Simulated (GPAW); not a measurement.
**CdF2: what the settings do to the optical spectrum**

How far do the settings move the optical read-outs of CdF2?

Calculated with GPAW 26.7.0; DFT, LDA, plane-wave PAW (GPAW data sets), scalar-relativistic, RPA, optical limit.

## Step 1: Set-up

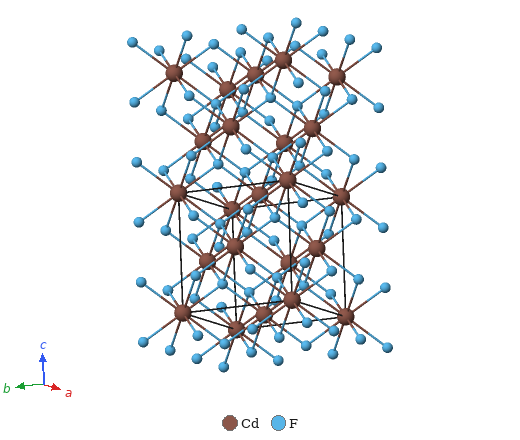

The starting structure, seen from a free direction (cadmium brown, fluorine blue). 1×1×2 cells are drawn. This picture shows the conventional cell, with its axes. Some periodic images of atoms are drawn too.

## Step 2: Ground state

The self-consistent density comes first; it also tells whether there is a gap, which decides the occupations and the need for a Drude term.

This step: DFT, LDA, plane-wave PAW (GPAW data sets), scalar-relativistic, ground state (GPAW 26.7.0).

Input file gs.py:

```python
from ase import Atoms
from ase.dft.bandgap import bandgap
from gpaw import GPAW, PW, FermiDirac

atoms = Atoms(['Cd', 'F', 'F'],
              cell=[[0.000000000000, 2.694000000000, 2.694000000000],
                    [2.694000000000, 0.000000000000, 2.694000000000],
                    [2.694000000000, 2.694000000000, 0.000000000000]],
              scaled_positions=[[0.000000000000, 0.000000000000, 0.000000000000],
                                [0.750000000000, 0.750000000000, 0.750000000000],
                                [0.250000000000, 0.250000000000, 0.250000000000]],
              pbc=[True, True, True])
atoms.calc = GPAW(mode=PW(500), xc='LDA', kpts={'size': (7, 7, 7), 'gamma': True},
                  occupations=FermiDirac(0.05), maxiter=150, txt='gs.txt')
print('energy (eV)', atoms.get_potential_energy())
print('Fermi level (eV)', atoms.calc.get_fermi_level())
print('valence electrons', atoms.calc.get_number_of_electrons())
print('gap (eV)', bandgap(atoms.calc, output=None)[0])
print('direct gap (eV)', bandgap(atoms.calc, direct=True, output=None)[0])
atoms.calc.write('gs.gpw')
```

Started as:

```
$ OMP_NUM_THREADS=1 python gs.py
```

Numbers of over 12 decimals in the logs are rounded to 6 here.

What it wrote:

```text
__  _  _
 | _ |_)|_||  |
 |__||  | ||/\| - 26.7.0

Versions:
  Python: 3.12.14
  ASE:    3.29.0
  Numpy:  2.5.5
  Scipy:  1.18.1
  Libxc:  7.0.0

Input parameters:
  mode=PW(ecut=500.0),
  kpts=MonkhorstPack(size=(7, 7, 7), gamma=True),
  maxiter=150,
  occupations=Occupations(name='fermi-dirac', width=0.05, fixmagmom=False),
  xc=XC(name='LDA')

Diagonalizing LCAO Hamiltonian
Converting LCAO to pw mode

[...]
|         15 |        13.706 |     0.000 |
|         16 |        13.706 |     0.000 |

Gap: 2.832 eV
Transition (v -> c):
  (s=0, k=9, n=12, [0.43, 0.29, -0.29]) -> (s=0, k=0, n=13, [0.00, 0.00, 0.00])
Direct/indirect transitions are different
Direct gap: 3.218 eV
Transition at: (s=0, k=0, n=12, [0.00, 0.00, 0.00])

--- standard output ---
energy (eV) -12.619257
Fermi level (eV) 2.465605
valence electrons 26.0
gap (eV) 2.832222
direct gap (eV) 3.218371
[key lines of the parts left out:]
Converged in 8 steps
Free energy:     -12.619257
dipole moment: (-17.503446, -17.503446, -17.503446)  # |e|*Ang
```

It took 5.7 s on 1 thread of Arm Neoverse V2, shared host; peak memory 0.13 GiB.

Numbers from this step:

| Quantity | Value |
| --- | --- |
| energy | -12.62 eV |
| Fermi energy | 2.466 eV |
| gap on the k-mesh | 2.832 eV |
| direct gap on the mesh | 3.218 eV |
| electrons | 26 |

There is a gap, 2.83 eV on this mesh (points off the mesh can give less), so no carriers' term is needed.

## Step 3: Bands for the response

The response needs many more empty bands than the density does.

This step: DFT, LDA, plane-wave PAW (GPAW data sets), scalar-relativistic, bands at fixed density (GPAW 26.7.0).

Input file nscf.py:

```python
from ase.dft.bandgap import bandgap
from gpaw import GPAW, FermiDirac

calc = GPAW('gs.gpw').fixed_density(kpts={'size': (16, 16, 16), 'gamma': True}, nbands=40, convergence={'bands': 34},
                                    occupations=FermiDirac(0.001), txt='nscf.txt')
print('gap (eV)', bandgap(calc, output=None)[0])
print('direct gap (eV)', bandgap(calc, direct=True, output=None)[0])
print('top band over the Fermi level (eV)', min(calc.get_eigenvalues(kpt=k)[33] for k in range(len(calc.get_ibz_k_points()))) - calc.get_fermi_level())
calc.write('full.gpw', mode='all')
```

Started as:

```
$ OMP_NUM_THREADS=1 python nscf.py
```

What it wrote:

```text
Diagonalizing LCAO Hamiltonian
Converting LCAO to pw mode
convergence criteria:
- Maximum integral of absolute [eigenst]ate change: 4e-08 eV^2 / valence electron
maximum number of iterations: 150

SCF iterations
|iter     |      energy | eigst |  dens |
|iter:   1||             | +3.27 |       |
|iter:   2||             | +1.69 |       |
|iter:   3||             | +0.67 |       |
[...]
|iter:  12||             | -6.17 |       |
|iter:  13||             | -6.85 |       |
|iter:  14||             | -7.41c|       |
SCF steps: 14
  __  _  _
 | _ |_)|_||  |
 |__||  | ||/\| - 26.7.0

Versions:
  Python: 3.12.14
  ASE:    3.29.0
  Numpy:  2.5.5
  Scipy:  1.18.1
  Libxc:  7.0.0

Input parameters:
  mode=PW(ecut=500.0),
  convergence={'bands': 34},
  gpts=array([20, 20, 20]),
  kpts=MonkhorstPack(size=(16, 16, 16), gamma=True),
  maxiter=150,
  nbands=40,
  occupations=Occupations(name='fermi-dirac', width=0.001, fixmagmom=False),
  parallel={},
  xc=XC(name='LDA')

--- standard output ---
gap (eV) 2.775428
direct gap (eV) 3.218371
top band over the Fermi level (eV) 34.033843
```

The job ended after 1.8 min (1 thread; peak memory 0.27 GiB).

Read-outs, printed or worked out from the files:

* gap on the k-mesh: 2.775 eV

## Step 4: Dielectric function, RPA

Transitions between filled and empty bands, summed over the zone, give the optical response, so mesh, band count and broadening shape it.

The induced potential is part of this response.

This step: DFT, LDA, plane-wave PAW (GPAW data sets), scalar-relativistic, RPA, optical limit (GPAW 26.7.0).

Input file df.py:

```python
from gpaw.response.df import DielectricFunction

df = DielectricFunction('full.gpw', frequencies={'type': 'nonlinear', 'domega0': 0.03, 'omega2': 8},
                        ecut=50,
                        eta=0.15,
                        nbands=34,
                        txt='df.txt')
for direction in ['x']:
    df.get_dielectric_function(xc='RPA', direction=direction, filename=f'df_{direction}.csv')
```

Started as:

```
$ OMP_NUM_THREADS=1 python df.py
```

What it wrote:

```text
Using integrator: PointIntegrator
NonLinearFrequencyDescriptor(from 0.000 to 60.499 eV, 489 points)
Nonperiodic BCs:  [False False False]
Using integrator: PointIntegrator
NonLinearFrequencyDescriptor(from 0.000 to 60.499 eV, 489 points)
Nonperiodic BCs:  [False False False]

Calculating chi0 body with:
    Ground state adapter containing:
    Number of spins: 1
    Number of kpoints: 4096
    Number of irreducible kpoints: 145
    Number of completely occupied states: 13
    Number of partially occupied states: 13

    Linear response parametrization:
    q_c: [0.0, 0.0, 0.0]
[...]
Calculating chi0 optical extensions with:
    Ground state adapter containing:
    Number of spins: 1
    Number of kpoints: 4096
    Number of irreducible kpoints: 145
    Number of completely occupied states: 13
    Number of partially occupied states: 13

    Linear response parametrization:
    Number of frequency points: 489
    Planewave cutoff: 50.0
    Number of bands: 34
    Number of planewaves: 27
    Broadening (eta): 0.15
Integrating chi0 head and wings.

Symmetries of q_c:
    Direct symmetries (Uq -> q): 48
    Indirect symmetries (TUq -> q): 0
In total 48 allowed symmetries.

145 groups of equivalent kpoints. 96.4599609375% reduction.

Integral kind: spectral function wings
```

Elapsed: 13 s, on 1 thread; peak memory 0.24 GiB.

Read-outs, printed or worked out from the files:

* electronic dielectric constant ε∞, mean over x, y and z (by symmetry where fewer were run): 2.760
* main peak of Im epsilon, first axis: 9.906 eV
* centre of weight of the strongest loss peak in the window: 16.37 eV

The Im ε, E ∥ x has structure finer than the step of the table below, so its rows give means over 1 eV, whole bins alone (the curve runs from 0 to 19.9 eV). Peaks (eV: height): 6.4: 1.48, 9.9: 2.79, 12.0: 2.30, 13.3: 2.52.

Values under the direct gap are tails of Lorentzian lines. Im ε, E ∥ x against photon energy; means over each step:

```csv
photon energy (eV),"Im ε, E ∥ x"
1,0.00873
2,0.0223
3,0.0760
4,0.618
5,1.16
6,1.34
7,1.34
8,1.12
9,1.50
10,2.42
11,1.34
12,1.90
13,2.11
14,2.21
15,1.25
16,0.953
17,0.835
18,0.892
19,0.721
```

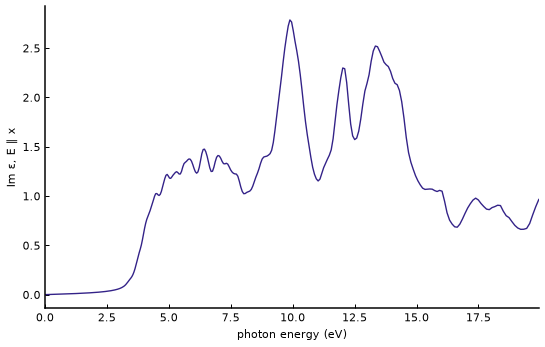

Im ε, E ∥ x against photon energy.

## Step 5: Broadening, 0.3 eV

Only the lines' width or shape changes, not the transitions.

df.py, as its differences from that of step 4:

```diff
@@ -4,3 +4,3 @@
                         ecut=50,
-                        eta=0.15,
+                        eta=0.3,
                         nbands=34,
```

Started as:

```
$ OMP_NUM_THREADS=1 python df.py
```

What it wrote:

```text
Using integrator: PointIntegrator
NonLinearFrequencyDescriptor(from 0.000 to 60.499 eV, 489 points)
Nonperiodic BCs:  [False False False]
Using integrator: PointIntegrator
NonLinearFrequencyDescriptor(from 0.000 to 60.499 eV, 489 points)
Nonperiodic BCs:  [False False False]

Calculating chi0 body with:
    Ground state adapter containing:
    Number of spins: 1
    Number of kpoints: 4096
    Number of irreducible kpoints: 145
    Number of completely occupied states: 13
    Number of partially occupied states: 13

    Linear response parametrization:
    q_c: [0.0, 0.0, 0.0]
[...]
Calculating chi0 optical extensions with:
    Ground state adapter containing:
    Number of spins: 1
    Number of kpoints: 4096
    Number of irreducible kpoints: 145
    Number of completely occupied states: 13
    Number of partially occupied states: 13

    Linear response parametrization:
    Number of frequency points: 489
    Planewave cutoff: 50.0
    Number of bands: 34
    Number of planewaves: 27
    Broadening (eta): 0.3
Integrating chi0 head and wings.

Symmetries of q_c:
    Direct symmetries (Uq -> q): 48
    Indirect symmetries (TUq -> q): 0
In total 48 allowed symmetries.

145 groups of equivalent kpoints. 96.4599609375% reduction.

Integral kind: spectral function wings
```

Run time: 13 s. Hardware: 1 thread; peak memory 0.24 GiB.

Numbers from this step:

- electronic dielectric constant ε∞, mean over x, y and z (by symmetry where fewer were run): 2.758
- main peak of Im epsilon, first axis: 9.916 eV

The Im ε has structure finer than the step of the table below, so its rows give means over 2 eV, whole bins alone (the curve runs from 0 to 19.9 eV). Peaks (eV: height): base run 6.4: 1.48, 9.9: 2.79, 12.0: 2.30, 13.3: 2.52; broadening, 0.3 eV 9.9: 2.39, 13.4: 2.29.

The runs together. Im ε against photon energy; means over each step:

```csv
photon energy (eV),base run,"broadening, 0.3 eV"
2,0.0252,0.0495
4,0.612,0.610
6,1.31,1.26
8,1.23,1.25
10,1.98,1.90
12,1.72,1.73
14,2.05,1.95
16,0.936,0.978
18,0.872,0.868
```

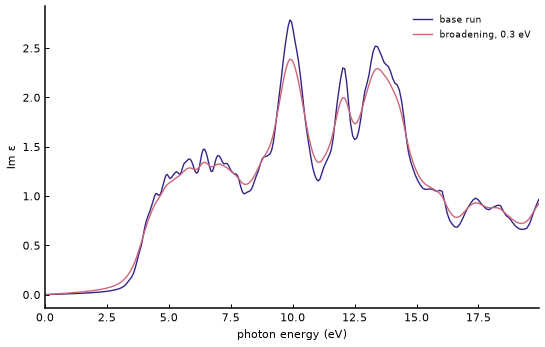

Im ε against photon energy.

ε∞ stays at 2.76 and the main peak hardly moves (9.906 to 9.916 eV), at about the same cost with the bands' step included (this step alone took 13 s, against 13 s).

## Step 6: Fewer bands

Against step 4, at the same geometry, the band count changes.

How many empty bands does the window need?

df.py, as its differences from that of step 5:

```diff
@@ -4,4 +4,4 @@
                         ecut=50,
-                        eta=0.3,
-                        nbands=34,
+                        eta=0.15,
+                        nbands=20,
                         txt='df.txt')
```

Started as:

```
$ OMP_NUM_THREADS=1 python df.py
```

What it wrote:

```text
Using integrator: PointIntegrator
NonLinearFrequencyDescriptor(from 0.000 to 42.305 eV, 443 points)
Nonperiodic BCs:  [False False False]
Using integrator: PointIntegrator
NonLinearFrequencyDescriptor(from 0.000 to 42.305 eV, 443 points)
Nonperiodic BCs:  [False False False]

Calculating chi0 body with:
    Ground state adapter containing:
    Number of spins: 1
    Number of kpoints: 4096
    Number of irreducible kpoints: 145
    Number of completely occupied states: 13
    Number of partially occupied states: 13

    Linear response parametrization:
    q_c: [0.0, 0.0, 0.0]
[...]
Calculating chi0 optical extensions with:
    Ground state adapter containing:
    Number of spins: 1
    Number of kpoints: 4096
    Number of irreducible kpoints: 145
    Number of completely occupied states: 13
    Number of partially occupied states: 13

    Linear response parametrization:
    Number of frequency points: 443
    Planewave cutoff: 50.0
    Number of bands: 20
    Number of planewaves: 27
    Broadening (eta): 0.15
Integrating chi0 head and wings.

Symmetries of q_c:
    Direct symmetries (Uq -> q): 48
    Indirect symmetries (TUq -> q): 0
In total 48 allowed symmetries.

145 groups of equivalent kpoints. 96.4599609375% reduction.

Integral kind: spectral function wings
```

It took 7.8 s on 1 thread; peak memory 0.24 GiB.

Numbers from this step:

```
electronic dielectric constant ε∞, mean over x, y and z (by symmetry where fewer were run) : 2.583
main peak of Im epsilon, first axis                                                        : 9.907 eV
```

The runs together. Im ε against photon energy; read off at these points:

```csv
photon energy (eV),base run,fewer bands
0.0,0,0
1.0,0.00856,0.00847
2.0,0.0216,0.0214
3.0,0.0607,0.0601
4.0,0.642,0.637
5.0,1.19,1.18
6.0,1.29,1.28
6.4,1.47,1.46
7.0,1.41,1.39
8.0,1.03,1.02
9.0,1.41,1.41
10.0,2.71,2.73
11.0,1.16,1.17
12.0,2.27,2.32
13.0,2.14,-
13.3,2.50,-
14.0,2.22,-
15.0,1.18,-
16.0,1.05,-
17.0,0.845,-
17.4,0.976,-
18.0,0.873,-
19.0,0.695,-
```

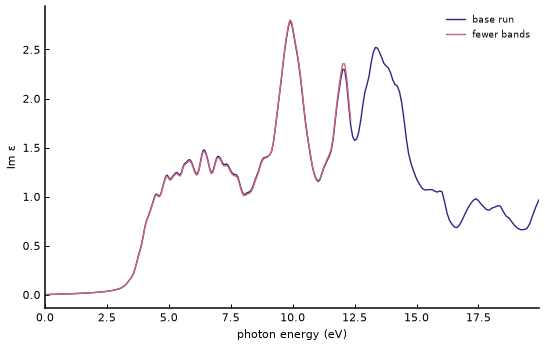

Im ε against photon energy.

ε∞ goes from 2.76 to 2.58 and the main peak stays at 9.91 eV, at about the same cost with the bands' step included (this step alone took 7.8 s, against 13 s).

The most distinct maxima of the Im ε (base run) lie at 6.44, 9.89, 12.02 and 13.34 eV, the highest at 9.89 eV. 

## Step 7: Scissors of 2 eV

The gap is opened by hand; the transitions move up and the static response falls.

df.py, as its differences from that of step 6:

```diff
@@ -5,3 +5,4 @@
                         eta=0.15,
-                        nbands=20,
+                        nbands=34,
+                        eshift=2,
                         txt='df.txt')
```

Started as:

```
$ OMP_NUM_THREADS=1 python df.py
```

What it wrote:

```text
Using integrator: PointIntegrator
NonLinearFrequencyDescriptor(from 0.000 to 60.499 eV, 489 points)
Nonperiodic BCs:  [False False False]
Using integrator: PointIntegrator
NonLinearFrequencyDescriptor(from 0.000 to 60.499 eV, 489 points)
Nonperiodic BCs:  [False False False]

Calculating chi0 body with:
    Ground state adapter containing:
    Number of spins: 1
    Number of kpoints: 4096
    Number of irreducible kpoints: 145
    Number of completely occupied states: 13
    Number of partially occupied states: 13

    Linear response parametrization:
    q_c: [0.0, 0.0, 0.0]
[...]
Calculating chi0 optical extensions with:
    Ground state adapter containing:
    Number of spins: 1
    Number of kpoints: 4096
    Number of irreducible kpoints: 145
    Number of completely occupied states: 13
    Number of partially occupied states: 13

    Linear response parametrization:
    Number of frequency points: 489
    Planewave cutoff: 50.0
    Number of bands: 34
    Number of planewaves: 27
    Broadening (eta): 0.15
Integrating chi0 head and wings.

Symmetries of q_c:
    Direct symmetries (Uq -> q): 48
    Indirect symmetries (TUq -> q): 0
In total 48 allowed symmetries.

145 groups of equivalent kpoints. 96.4599609375% reduction.

Integral kind: spectral function wings
```

Wall time 13 s (1 thread); peak memory 0.24 GiB.

Read-outs, printed or worked out from the files:

| Item | Value |
| --- | --- |
| electronic dielectric constant ε∞, mean over x, y and z (by symmetry where fewer were run) | 2.462 |
| main peak of Im epsilon, first axis | 11.91 eV |

The Im ε has structure finer than the step of the table below, so its rows give means over 1 eV, whole bins alone (the curve runs from 0 to 19.9 eV). Peaks (eV: height): base run 6.4: 1.48, 9.9: 2.79, 12.0: 2.30, 13.3: 2.52; scissors of 2 eV 8.4: 1.47, 11.9: 2.78, 14.0: 2.31, 15.3: 2.53.

The runs together. The Im ε by photon energy; means over each step:

```csv
photon energy (eV),base run,scissors of 2 eV
1,0.00873,0.00366
2,0.0223,0.00804
3,0.0760,0.0144
4,0.618,0.0266
5,1.16,0.0794
6,1.34,0.621
7,1.34,1.16
8,1.12,1.34
9,1.50,1.34
10,2.42,1.13
11,1.34,1.50
12,1.90,2.43
13,2.11,1.35
14,2.21,1.90
15,1.25,2.11
16,0.953,2.21
17,0.835,1.26
18,0.892,0.955
19,0.721,0.837
```

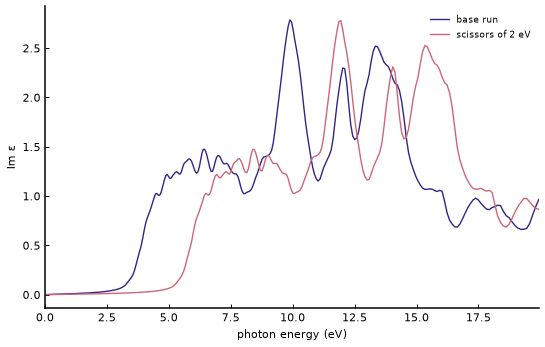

Im ε, plotted against photon energy.

ε∞ goes from 2.76 to 2.46 and the main peak goes from 9.91 to 11.9 eV, at about the same cost with the bands' step included (this step alone took 13 s, against 13 s).

(Part 1 of 2 ends here.)

[Machine, clock and banner lines and Python warnings are left out of the logs.]

[Logs are printed without paths, hosts, clocks, repeated set-up lines and the standing remarks that a program may print on its own settings, such as how far it seeks lower states.]

[Hosts, paths, dates, database ids (printed as entryN), source tags and the programs' standing remarks are cut or masked in the printed files.]
